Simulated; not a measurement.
# Structure of Bi₂Pt

Bi₂Pt (space group P31m, No. 157), a = 6.725 Å and c = 6.490 Å. The picture shows the structure after relaxing cell and atoms with RPBE.

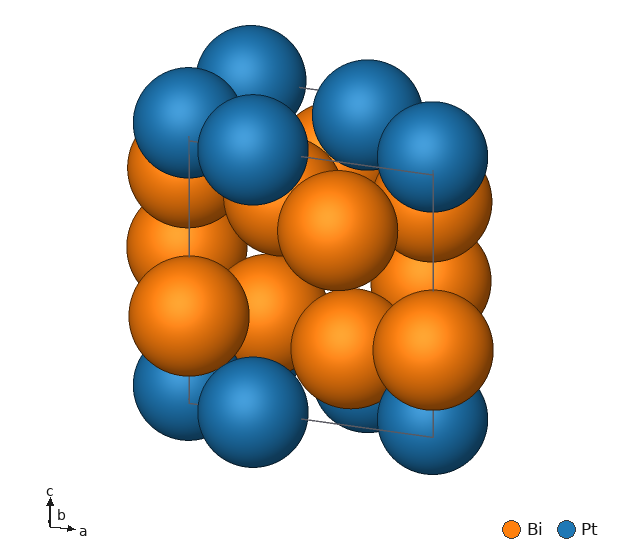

Balls are drawn so that nearest neighbours touch.

Around each Bi lie three Pt, 2.79–2.89 Å away. Around each Pt lie six Bi, 2.79–2.89 Å away.

With 3 formula units in a cell of 254.2 Å³ the density is 12.01 g/cm³.

Run time: 69 s on 8 threads of Arm Neoverse V2, shared host (cell relaxation, RPBE, Bi2Pt, 9 atoms, k-mesh 6×6×6, cutoff 420 eV).
